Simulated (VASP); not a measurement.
# VASP on Cs3Ba: levels and jobs varied, part 2 of 3

Several runs on Cs3Ba, each with its own level, job or cell. The cell is invented: it takes the structure of a Materials Project entry for K3Ba (space group 221 there), with some of its atoms replaced by other elements, volume scaled by an estimate. It may not be a known or stable phase.

VASP 6.6.1, plane waves and PAW; the level of theory is named at each step.

Still holding for the runs below: The k-mesh is coarse for a metal.

So far, pressure (GPa): step 2 (relaxation of the start cell) 0.0128.

### Step 4. Relaxing cell and atoms (RPBE, cell strained)

This step: RPBE, spin-polarised from a ferromagnetic start; plane waves and PAW (Ba_sv, Cs_sv); invented cell (VASP 6.6.1).

Properties are meant for the cell that this level of theory prefers, so cell and atoms are relaxed first (ISIF = 3) until forces and stress are small; EDIFFG sets the threshold. RPBE by itself binds more weakly than PBE and expands cells.

Input file INCAR:

```
SYSTEM = Cs3Ba
PREC = Accurate
ENCUT = 400
EDIFF = 1E-06
NELM = 100
ISMEAR = -1
SIGMA = 0.02
LREAL = .FALSE.
ALGO = Normal
GGA = RP
ISPIN = 2
MAGMOM = 0.5 0 0 0
LORBIT = 11
LWAVE = .FALSE.
LCHARG = .FALSE.
KPAR = 2
IBRION = 2
NSW = 60
ISIF = 3
EDIFFG = -0.01
```

Input file POSCAR:

```
Cs3Ba
1.0
    7.4098770000     -0.0584610000     -0.0270660000
   -0.0584610000      7.2676910000     -0.0213470000
   -0.0270660000     -0.0213470000      7.4862140000
Ba Cs
1 3
Direct
    0.0000000000      0.0000000000      0.0000000000
    0.0000000000      0.5000000000      0.5000000000
    0.5000000000      0.0000000000      0.5000000000
    0.5000000000      0.5000000000      0.0000000000
```

Input file KPOINTS:

```
Automatic mesh
0
Gamma
3 3 3
0 0 0
```

Potentials, in the order of the species: Ba_sv and Cs_sv (PBE family, release 64).

Command:

```sh
$ mpirun -np 2 vasp_std
```

What it wrote:

```text
[banner, memory and clock lines left out]
running    2 mpi-ranks, on    1 nodes
 distrk:  each k-point on    1 cores,    2 groups
 distr:  one band on    1 cores,    1 groups

 POSCAR found type information on POSCAR BaCs
 POSCAR found :  2 types and       4 ions
|                                                                             |
|               ----> ADVICE to this user running VASP <----                  |
|                                                                             |
|     You enforced a specific xc type in the INCAR file but a different       |
|     [... a line on the potential file left out ...]
|     I HOPE YOU KNOW WHAT YOU ARE DOING!                                     |
|                                                                             |

 LDA part: xc-table for (Slater+PW92), standard interpolation
 POSCAR, INCAR and KPOINTS ok, starting setup
 FFT: planning ... GRIDC
 FFT: planning ... GRID_SOFT
 FFT: planning ... GRID
 WAVECAR not read
 entering main loop
       N       E                     dE             d eps       ncg     rms          rms(c)
DAV:   1     0.291879670733E+03    0.29188E+03   -0.11156E+04  1232   0.101E+03
DAV:   2     0.352211604402E+02   -0.25666E+03   -0.25432E+03  1848   0.210E+02
DAV:   3    -0.187082408033E+01   -0.37092E+02   -0.36972E+02  1526   0.869E+01
DAV:   4    -0.313760839116E+01   -0.12668E+01   -0.12598E+01  1762   0.171E+01
DAV:   5    -0.316279432862E+01   -0.25186E-01   -0.25121E-01  1732   0.202E+00    0.156E+00
DAV:   6    -0.317792889635E+01   -0.15135E-01   -0.10748E-01  1544   0.968E-01    0.668E-01
DAV:   7    -0.319451709544E+01   -0.16588E-01   -0.94025E-02  1544   0.785E-01    0.390E-01
DAV:   8    -0.321360642095E+01   -0.19089E-01   -0.56566E-02  1550   0.677E-01    0.244E-01
DAV:   9    -0.322804176647E+01   -0.14435E-01   -0.25757E-02  1508   0.393E-01    0.165E-01
DAV:  10    -0.323644936322E+01   -0.84076E-02   -0.41678E-02  1508   0.460E-01    0.775E-02
DAV:  11    -0.323843690435E+01   -0.19875E-02   -0.14099E-02  1626   0.203E-01    0.524E-02
DAV:  12    -0.323944688254E+01   -0.10100E-02   -0.63317E-03  1538   0.146E-01    0.367E-02
DAV:  13    -0.324001306397E+01   -0.56618E-03   -0.11765E-02  1526   0.183E-01    0.189E-02
DAV:  14    -0.324006949396E+01   -0.56430E-04   -0.16797E-03  1568   0.789E-02    0.112E-02
DAV:  15    -0.324013312843E+01   -0.63634E-04   -0.26388E-04  1550   0.360E-02    0.697E-03
DAV:  16    -0.324016907364E+01   -0.35945E-04   -0.23018E-04  1562   0.288E-02    0.483E-03
DAV:  17    -0.324018048000E+01   -0.11406E-04   -0.67220E-05  1248   0.146E-02    0.390E-03
DAV:  18    -0.324019298457E+01   -0.12505E-04   -0.10557E-04  1516   0.180E-02    0.284E-03
DAV:  19    -0.324019674186E+01   -0.37573E-05   -0.18790E-05  1120   0.696E-03    0.265E-03
DAV:  20    -0.324020310018E+01   -0.63583E-05   -0.68179E-05  1338   0.132E-02    0.228E-03
DAV:  21    -0.324021186023E+01   -0.87601E-05   -0.19816E-04  1568   0.211E-02    0.209E-03
DAV:  22    -0.324021442754E+01   -0.25673E-05   -0.13936E-05  1042   0.624E-03    0.195E-03
DAV:  23    -0.324021705981E+01   -0.26323E-05   -0.17342E-05  1120   0.666E-03    0.185E-03
DAV:  24    -0.324021879544E+01   -0.17356E-05   -0.75118E-06  1078   0.444E-03    0.182E-03
DAV:  25    -0.324022228989E+01   -0.34944E-05   -0.31264E-05  1120   0.827E-03    0.181E-03
DAV:  26    -0.324021903483E+01    0.32551E-05   -0.25181E-05  1030   0.799E-03    0.198E-03
DAV:  27    -0.324021985090E+01   -0.81607E-06   -0.19552E-06  1030   0.244E-03
   1 F= -.32402199E+01 E0= -.32371592E+01  d E =-.324022E+01  mag=     1.2134
 curvature:   0.00 expect dE= 0.000E+00 dE for cont linesearch  0.000E+00
 trial: gam= 0.00000 g(F)=  0.369E-57 g(S)=  0.176E-01 ort = 0.000E+00 (trialstep = 0.100E+01)
 search vector abs. value=  0.176E-01
 bond charge predicted
       N       E                     dE             d eps       ncg     rms          rms(c)
DAV:   1    -0.338139460169E+01   -0.14118E+00   -0.31992E+00  1232   0.955E+00    0.149E+00
DAV:   2    -0.329202746177E+01    0.89367E-01   -0.19435E-01  1364   0.227E+00    0.757E-01
DAV:   3    -0.325441108177E+01    0.37616E-01   -0.15478E-01  1492   0.190E+00    0.172E-01
DAV:   4    -0.325536717200E+01   -0.95609E-03   -0.79166E-03  1400   0.279E-01    0.117E-01
DAV:   5    -0.325550542279E+01   -0.13825E-03   -0.36737E-04  1686   0.607E-02    0.856E-02
DAV:   6    -0.325559896098E+01   -0.93538E-04   -0.12085E-03  1532   0.105E-01    0.173E-02
DAV:   7    -0.325560439885E+01   -0.54379E-05   -0.44338E-05  1314   0.250E-02    0.112E-02
DAV:   8    -0.325560840862E+01   -0.40098E-05   -0.39243E-05  1460   0.175E-02    0.661E-03
DAV:   9    -0.325561188940E+01   -0.34808E-05   -0.28236E-05  1338   0.139E-02    0.266E-03
DAV:  10    -0.325561339812E+01   -0.15087E-05   -0.57156E-06  1090   0.529E-03    0.163E-03
DAV:  11    -0.325561513379E+01   -0.17357E-05   -0.99569E-06  1084   0.573E-03    0.104E-03
DAV:  12    -0.325561601305E+01   -0.87926E-06   -0.77399E-06  1108   0.461E-03
   2 F= -.32556160E+01 E0= -.32533064E+01  d E =-.153962E-01  mag=     1.1631
[...]
3 F= -.32748782E+01 E0= -.32732283E+01  d E =-.346584E-01  mag=     1.1195
[...]
4 F= -.32748676E+01 E0= -.32732135E+01  d E =-.346478E-01  mag=     1.1201
[...]
5 F= -.32750102E+01 E0= -.32733547E+01  d E =-.142591E-03  mag=     1.1204
 trial-energy change:   -0.000143  1 .order   -0.000139   -0.000159   -0.000119
 step:   6.3290(harm=  6.3290)  dis= 0.00000  next Energy=    -3.275185 (dE=-0.317E-03)
 bond charge predicted
       N       E                     dE             d eps       ncg     rms          rms(c)
DAV:   1    -0.327880528644E+01   -0.37959E-02   -0.29481E-01  1232   0.284E+00    0.273E-01
DAV:   2    -0.327641787298E+01    0.23874E-02   -0.30674E-03  1424   0.284E-01    0.156E-01
DAV:   3    -0.327523966829E+01    0.11782E-02   -0.39611E-03  1538   0.334E-01    0.284E-02
DAV:   4    -0.327525767953E+01   -0.18011E-04   -0.15831E-04  1550   0.565E-02    0.240E-02
DAV:   5    -0.327526491141E+01   -0.72319E-05   -0.50566E-05  1568   0.234E-02    0.115E-02
DAV:   6    -0.327527063748E+01   -0.57261E-05   -0.54958E-05  1544   0.223E-02    0.534E-03
DAV:   7    -0.327527091929E+01   -0.28182E-06   -0.21408E-06  1054   0.380E-03
   6 F= -.32752709E+01 E0= -.32736106E+01  d E =-.403281E-03  mag=     1.1207
 curvature:  -3.13 expect dE=-0.769E-04 dE for cont linesearch -0.358E-04
 trial: gam=-0.10431 g(F)=  0.371E-57 g(S)=  0.246E-04 ort = 0.336E-04 (trialstep = 0.253E+01)
 search vector abs. value=  0.186E-04
 reached required accuracy - stopping structural energy minimisation
```

Run time: 5.2 min. Hardware: 2 MPI ranks of Intel Xeon 6975P-C (Granite Rapids), shared host; peak memory 0.99 GiB; 10 min of CPU time.

From OUTCAR (step 4):

```text
  LATTYP: Found a triclinic cell.
 ALAT       =     7.4101570437
 B/A-ratio  =     1.4163386886
 C/A-ratio  =     1.7369804879
 COS(alpha) =     0.0002716445
 COS(beta)  =     0.5889161416
 COS(gamma) =     0.7008777460

 Subroutine GETGRP returns: Found  2 space group operations
 (whereof  2 operations were pure point group operations)

The static configuration has the point symmetry S_2 .

 Found     14 irreducible k-points:

   k-points           NKPTS =     14   k-points in BZ     NKDIM =     14   number of bands    NBANDS=     22

   dimension x,y,z NGX =    48 NGY =   48 NGZ =   50
   dimension x,y,z NGXF=    96 NGYF=   96 NGZF=  100

   ENCUT  =  400.0 eV  29.40 Ry    5.42 a.u.  12.08 11.85 12.21*2*pi/ulx,y,z

   NELECT =      37.0000    total number of electrons

 E-fermi :   0.4271

 spin component 1
 k-point     1 :       0.0000    0.0000    0.0000
  band No.  band energies     occupation
    ...
     15      -9.9506      1.00000
     16      -9.9502      1.00000
     17      -1.5020      1.00000
     18       0.3049      0.99778
     19       0.3052      0.99775
     20       0.9164      0.00000
     21       0.9742      0.00000
     22       0.9911      0.00000

 k-point     2 :       0.3333   -0.0000    0.0000
  band No.  band energies     occupation
    ...
     14      -9.9741      1.00000
     15      -9.9584      1.00000
     16      -9.9583      1.00000
     17      -1.1514      1.00000
     18      -0.1086      1.00000
     19       0.5279      0.00642
     20       1.0321      0.00000
     21       1.0419      0.00000
     22       1.0813      0.00000

 k-point     3 :      -0.0000    0.3333    0.0000
  band No.  band energies     occupation
    ...
     14      -9.9764      1.00000
     15      -9.9567      1.00000
     16      -9.9565      1.00000
     17      -1.1386      1.00000
     18      -0.0835      1.00000
     19       0.5408      0.00338
     20       1.0328      0.00000
     21       1.0509      0.00000
     22       1.0621      0.00000

 k-point     4 :       0.3333    0.3333   -0.0000
  band No.  band energies     occupation
    ...
     15      -9.9650      1.00000
     16      -9.9526      1.00000
     17      -0.8206      1.00000
     18       0.1686      1.00000
     19       0.1839      0.99999
     20       0.7838      0.00000
     21       0.9424      0.00000
     22       1.0809      0.00000

  Total        0.0017618      0.0377376     -0.0234820      0.0041680      0.0007929      0.0032847
  in kB        0.0063612      0.1362548     -0.0847837      0.0150488      0.0028628      0.0118596
  external PRESSURE =       0.0192774 kB  Pullay stress =       0.0000000 kB

  energy-cutoff  :      400.00
  volume of cell :      443.75
      direct lattice vectors                 reciprocal lattice vectors
     7.648997570 -0.002173111 -0.002244289     0.130736111  0.000052994  0.000034405
    -0.003054402  7.535797798 -0.000868070     0.000037702  0.132699967  0.000005997
    -0.002025777 -0.000347350  7.698389585     0.000038117  0.000014979  0.129897308

 POSITION                                       TOTAL-FORCE (eV/Angst)
 -----------------------------------------------------------------------------------
      0.00000      0.00000      0.00000        -0.000000     -0.000000      0.000000
     -0.00254      3.76773      3.84876        -0.000000     -0.000000      0.000000
      3.82349     -0.00126      3.84807         0.000000     -0.000000     -0.000000
      3.82297      3.76681     -0.00156         0.000000      0.000000      0.000000
 -----------------------------------------------------------------------------------
    total drift:                                0.000000     -0.000000     -0.000000

  FREE ENERGIE OF THE ION-ELECTRON SYSTEM (eV)
  ---------------------------------------------------
  free  energy   TOTEN  =        -3.2752709193 eV

  energy  without entropy=       -3.2719503018  energy(sigma->0) =       -3.27361061

 total charge
# of ion       s       p       d       tot
------------------------------------------
    1        2.087   5.590   0.115   7.792
    2        1.863   4.706   0.013   6.582
    3        1.863   4.706   0.013   6.582
    4        1.863   4.706   0.013   6.582
--------------------------------------------------
tot          7.677  19.707   0.154  27.537

 magnetization (x)
# of ion       s       p       d       tot
------------------------------------------
    1       -0.008   0.016   0.070   0.078
    2        0.006   0.003   0.004   0.013
    3        0.006   0.003   0.004   0.012
    4        0.006   0.003   0.004   0.013
--------------------------------------------------
tot          0.010   0.024   0.082   0.116

[... 2 parts as in an earlier step ...]

[... 10 further parts left out ...]
```

CONTCAR:

```
Cs3Ba
   1.00000000000000
     7.6489975696526811   -0.0021731105147363   -0.0022442886436964
    -0.0030544023372245    7.5357977978514894   -0.0008680703966765
    -0.0020257774856547   -0.0003473499996930    7.6983895853978499
  Ba              Cs
     1     3
Direct
     0.0000000000000000    0.0000000000000000    0.0000000000000000
     0.0000000000000000    0.5000000000000000    0.5000000000000000
     0.5000000000000000    0.0000000000000000    0.5000000000000000
     0.5000000000000000    0.5000000000000000    0.0000000000000000
```

The PAW data sets were made with PBE, which is usual practice but a small mismatch for other functionals. After so large a change of volume the plane waves of the start cell no longer fit, so the final stress carries a basis-set error. The run keeps the 2 symmetry operations of its start, so it cannot find a distortion of lower symmetry.

Step by step:

```csv
step,energy less that of the first step (eV),largest force (eV/Å),pressure (GPa),volume (Å³)
1,0.0000,0.0000,0.28,403.12
2,-0.0154,0.0000,0.20,413.29
3,-0.0347,0.0000,0.00,444.83
4,-0.0346,0.0000,0.00,443.97
5,-0.0348,0.0000,0.00,443.92
6,-0.0351,0.0000,0.00,443.75
```

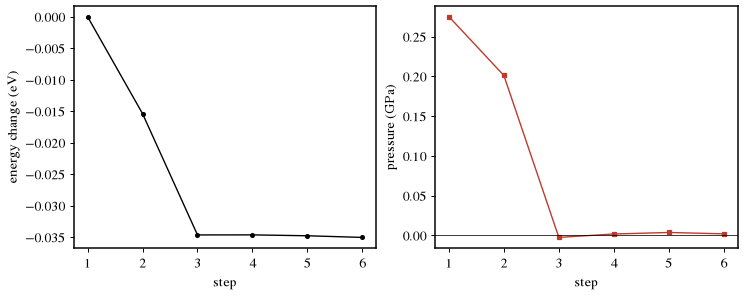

Energy and pressure along the relaxation.

```
     cell as run  before   after   change
           a (Å)   7.410   7.649   +3.2 %
           b (Å)   7.268   7.536   +3.7 %
           c (Å)   7.486   7.698   +2.8 %
           α (°)   90.33   90.01   -0.4 %
           β (°)   90.42   90.03   -0.4 %
           γ (°)   90.91   90.04   -1.0 %
volume (Å³/atom)  100.78  110.94  +10.1 %
```

Final coordinates:

```xyz
4
Lattice="7.6490 -0.0022 -0.0022 -0.0031 7.5358 -0.0009 -0.0020 -0.0003 7.6984" Properties=species:S:1:pos:R:3 pbc="T T T"
Ba    0.0000    0.0000    0.0000
Cs   -0.0025    3.7677    3.8488
Cs    3.8235   -0.0013    3.8481
Cs    3.8230    3.7668   -0.0016
```

This step gave:

```
irreducible k-points                              : 14
symmetry operations                               : 2
free energy (TOTEN)                               : -3.275 eV
energy at zero smearing                           : -3.274 eV
Fermi energy                                      : 0.4271 eV
pressure                                          : 0.001928 GPa
moment of the cell, from the last line of the log : 1.121 μB
SCF cycles over all ionic steps                   : 73
```

Spin moment in the PAW sphere by atom:

```
atom  spin moment in the PAW sphere (μB)
 Ba1                              0.0780
 Cs2                              0.0130
 Cs3                              0.0120
 Cs4                              0.0130
```

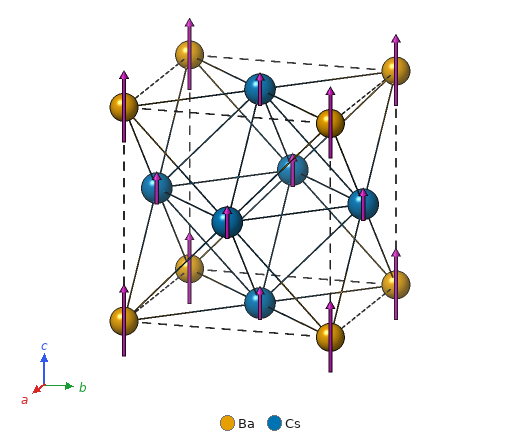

Spin moment in the PAW sphere as arrows, the longest 0.078 μB. Up and down stand for the sign. Arrows give size and sign along the axis of quantisation, drawn up and down the page. Each arrow also spans its atom, so small moments look longer than they are. Some periodic images of atoms are drawn too.

It ends with forces that vanish by symmetry and a pressure of 0.00 GPa.

[end of part 2 of 3]

[Lines on the potential files, build, host, timing and source positions are cut from VASP's logs without a mark.]

[Logs are printed without paths, hosts, clocks, repeated set-up lines and the standing remarks that a program may print on its own settings, such as how far it seeks lower states.]

[Hosts, paths, dates, database ids (printed as entryN), source tags and the programs' standing remarks are cut or masked in the printed files.]

[A measured line is paired with the nearest computed mode of its activity, which favours agreement.]

[In band tables of VASP the shares of atoms and orbitals are scaled to a sum of 1 inside the atoms' spheres.]
